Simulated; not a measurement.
# Bands, cutoff and cost in G0W0 for SrHfO3 (P4mm), part 2 of 2

How do accuracy and time trade against each other in G0W0 on SrHfO3 (P4mm)?

G0W0 on LDA, plane waves, PAW; PAW set soft_1. Known limits of the many-body steps: not at the basis limit; no spin-orbit coupling; coarse k mesh.

So far. Step 4 (562 empty bands, screening to 230 eV): Against the run with 4×4×4 mesh, 261 empty bands, screening to 138 eV, PAW set soft_1 files, the gap moves by +0.10 eV.

## Step 5: Changing the frequency model: 4×4×4 mesh, 261 empty bands, screening to 138 eV, plasmon pole, PAW set soft_1 files

A plasmon pole stands in for the full frequency dependence of the screening; this run shows what that costs in accuracy. Bands and cutoff differ from the step before, so it is read against an earlier run that matches them.

File input.yaml:

```yaml
crystal:
  lattice:
    - [4.138109, 0.0, 0.0]
    - [0.0, 4.138109, 0.0]
    - [0.0, 0.0, 4.146736]
  atoms:
    - { symbol: Sr, position: [0.5, 0.5, 0.514816] }
    - { symbol: Hf, position: [0.0, 0.0, 0.992819] }
    - { symbol: O, position: [0.5, 0.0, 0.975217] }
    - { symbol: O, position: [0.0, 0.5, 0.975217] }
    - { symbol: O, position: [0.0, 0.0, 0.485932] }
kpoints:
  mp_grid: { grid: [4, 4, 4] }
hamiltonian:
  xc: lda
  pseudopotentials: { kind: paw, paw: { folder: soft_1 }, xc_functional: pbe }
scf:
  occupations: { method: fixed }
gw:
  n_empty_bands: 261
  ecut_chi: 138
  qp_bands: [v2, c2]
  qp_kpoints: band_edges
  screening: { model: godby_needs }
```

On the command line:

```sh
$ dft run input.yaml --threads 3 --pin off --max-ram 92160MiB --backend cuda --events-out ev --progress --plain --runs-dir out --devices 1 --max-vram 13GiB
```

Numbers of over 12 decimals in the logs are rounded to 6 here.

The program printed:

```text
GPUs: using 1 of 1 available (devices: 1).
[...]
GPU FFT provider: cuFFT
GPU libraries: cuBLAS 13.8.2, cuFFT 12.4.0, cuSOLVER 12.3.4
Crystal: 5 atoms, lattice volume = 71.008 Å³
Basis set: ecut = 420 eV, 1357 PW (Γ)
Bands: 33, of which v1, the nominal top of the filled ones, is band 27 counted from 1 (26 counted from 0)
Symmetry: 8 space group operations
[...]
k-points: 18 of 64 (time reversal used)
[...]
1    29     14.6691   -11.3845    -4.5111   -17.2664  0.8340    16.0477    16.0399  root
[...]
17    26      9.7404   -25.5955     4.3877   -20.6954  0.7804     9.2267     9.2281  root
    17    27      9.7404   -25.5955     4.3877   -20.6954  0.7804     9.2267     9.2281  root
    17    28     15.8641    -7.5520    -4.5786   -13.4330  0.8505    17.1742    17.1666  root
    17    29     15.8641    -7.5520    -4.5786   -13.4330  0.8505    17.1742    17.1666  root
[key lines of the parts left out:]
SCF converged after 10 iterations
Free energy (F): -20597.068840 eV
Fermi energy:    9.740438 eV
```

Wall time 24 s (1 × NVIDIA H100 80GB HBM3 (shared by 6 runs) with 3 threads of AMD EPYC 7R13 (Zen 3), shared host); peak memory 1.5 GiB; 44 s of CPU time.

Numbers from this step:

```
bands summed                                 : 288
plasmon-pole fit frequency                   : 32.38 eV
RPA ε∞ on this mesh (eigenvalues)            : 4.412, 4.413, 4.413
plane waves in the screening matrix          : 251
G0W0 gap on the mesh                         : 5.365 eV
k of the valence top                         : -0.5, -0.5, -0.5
k of the conduction bottom                   : 0, 0, 0
starting gap on the mesh                     : 3.607 eV
least direct G0W0 gap on the computed points : 5.655 eV
```

Against the run with 4×4×4 mesh, 261 empty bands, screening to 138 eV, PAW set soft_1 files, the gap moves by −0.020 eV.

## Step 6: Changing the files: 4×4×4 mesh, 261 empty bands, screening to 138 eV, hard PAW files

Other atomic data (hard PAW) test the pseudisation: the cutoff goes from 420 to 930 eV, with the same valence electrons.

This step: G0W0 on LDA, plane waves, PAW.

Edit input.yaml of step 5 so:

```diff
@@ -15,3 +15,3 @@
   xc: lda
-  pseudopotentials: { kind: paw, paw: { folder: soft_1 }, xc_functional: pbe }
+  pseudopotentials: { kind: paw, source: dft }
 scf:
@@ -23,2 +23,2 @@
   qp_kpoints: band_edges
-  screening: { model: godby_needs }
+  screening: { model: contour_deformation }
```

The program printed:

```text
GPUs: using 1 of 1 available (devices: 1).
[...]
GPU FFT provider: cuFFT
GPU libraries: cuBLAS 13.8.2, cuFFT 12.4.0, cuSOLVER 12.3.4
Crystal: 5 atoms, lattice volume = 71.008 Å³
Basis set: ecut = 930 eV, 4577 PW (Γ)
Bands: 33, of which v1, the nominal top of the filled ones, is band 27 counted from 1 (26 counted from 0)
Symmetry: 8 space group operations
[...]
k-points: 18 of 64 (time reversal used)
[...]
1    29     14.7603   -11.3806    -4.5901   -17.2615  0.8065    16.0693    16.0511  root
[...]
17    26      9.8335   -25.5945     4.3200   -20.6943  0.7512     9.2491     9.2534  root
    17    27      9.8335   -25.5945     4.3200   -20.6943  0.7512     9.2491     9.2534  root
    17    28     15.9568    -7.5534    -4.5872   -13.4351  0.8277    17.2690    17.2514  root
    17    29     15.9568    -7.5534    -4.5872   -13.4351  0.8277    17.2690    17.2514  root
[key lines of the parts left out:]
SCF converged after 10 iterations
Free energy (F): -20612.053340 eV
Fermi energy:    9.833482 eV
```

The job ended after 32 s (1 × NVIDIA H100 80GB HBM3 (shared by 6 runs) with 3 threads; peak memory 1.7 GiB).

This step gave:

```yaml
bands_summed: 288
rpa_eps_infinity_on_this_mesh_eigenvalues: 4.415, 4.416, 4.416
plane_waves_in_the_screening_matrix: 251
g0w0_gap_on_the_mesh: 5.394 eV
k_of_the_valence_top: -0.5, -0.5, -0.5
k_of_the_conduction_bottom: 0, 0, 0
starting_gap_on_the_mesh: 3.601 eV
least_direct_g0w0_gap_on_the_computed_points: 5.687 eV
```

Against the run with 4×4×4 mesh, 261 empty bands, screening to 138 eV, PAW set soft_1 files, the gap moves by +0.010 eV.

## Step 7: Convergence and cost

Times are wall times on 1 × NVIDIA H100 80GB HBM3 (shared by 6 runs) with 3 threads of AMD EPYC 7R13 (Zen 3), shared host, good to a factor of about two.

```
 mesh           files            frequency  bands summed  cutoff (eV)  start (eV)  G0W0 (eV)  time  host memory (GiB)
4×4×4  PAW set soft_1  contour deformation           119           69       3.607      5.355  15 s                1.1
4×4×4  PAW set soft_1  contour deformation           288          138       3.607      5.385  22 s                1.4
4×4×4  PAW set soft_1  contour deformation           589          230       3.607      5.481  38 s                2.1
4×4×4  PAW set soft_1         plasmon pole           288          138       3.607      5.365  24 s                1.5
4×4×4        hard PAW  contour deformation           288          138       3.601      5.394  32 s                1.7
```

How the two edges are built up, in eV (the quasiparticle level is the starting level plus Σx plus Σc less Vxc):

```
      run               edge  start      Σx     Σc     Vxc     Z     QP
119 bands        valence top   9.74  -25.60   4.66  -20.70  0.76   9.50
119 bands  conduction bottom  13.35   -9.74  -4.27  -15.53  0.83  14.86
288 bands        valence top   9.74  -25.60   4.34  -20.70  0.75   9.18
288 bands  conduction bottom  13.35   -9.74  -4.56  -15.53  0.82  14.57
589 bands        valence top   9.74  -25.60   4.13  -20.70  0.75   8.97
589 bands  conduction bottom  13.35   -9.74  -4.68  -15.53  0.82  14.45
```

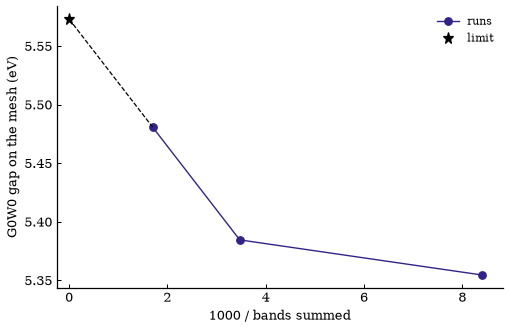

The gap against one over the number of bands; the dashed line carries the two highest rungs to the limit.

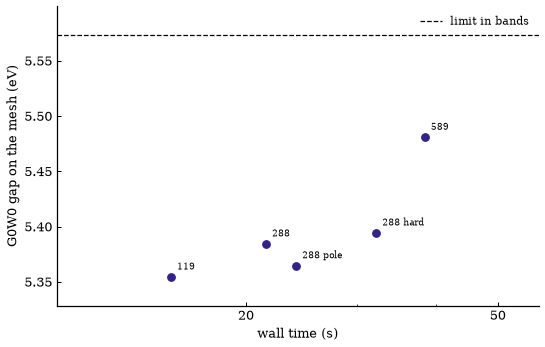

Result against wall time.

## Step 8: Summary of results

```json
{
 "119 bands, 69 eV": "5.355 eV",
 "288 bands, 138 eV": "5.385 eV",
 "589 bands, 230 eV": "5.481 eV",
 "estimated limit in bands and cutoff": "5.57 eV",
 "mesh and start": "4×4×4, LDA"
}
```

**Reading.** A line in one over the bands through the two highest rungs gives 5.57 eV, +0.09 eV from the top rung; the pair below gives 5.41 eV, so the estimate is still climbing. The rungs stand 0.22 eV (119 bands), 0.19 eV (288 bands) and 0.09 eV (589 bands) from it. From 119 to 589 bands the gap moves by +0.13 eV while the time grows 2.5-fold. Σc changes by −0.53 eV at the valence top and −0.40 eV at the conduction bottom, so the levels themselves move more than the gap between them. The plasmon-pole model gives −0.02 eV against contour deformation, 1 % of the correction, and saved no time in this program. Hard PAW files move the gap by +0.01 eV at equal bands and cutoff, −0.01 eV of it in the start. The 4×4×4 mesh is coarse for this cell (its supercell is 17 Å along the shortest edge). The RPA ε∞ on it, from the LDA start, is 4.39; such meshes misread the long-range screening, most where the gap is narrow. The many-body steps are scalar-relativistic: spin-orbit coupling is not in them.

[Paths, hosts, dates, memory and timing lines, banners, echoed tables and standing remarks are left out of the program output.]

[Logs are printed without paths, hosts, clocks, repeated set-up lines and the standing remarks that a program may print on its own settings, such as how far it seeks lower states.]

[Runs of the session that timed out or met a known fault of the program may be left out.]

[Cells called generated may have been cut or substituted from an entry of the Crystallography Open Database or the Materials Project.]

[Hosts, paths, dates, database ids (printed as entryN), source tags and the programs' standing remarks are cut or masked in the printed files.]
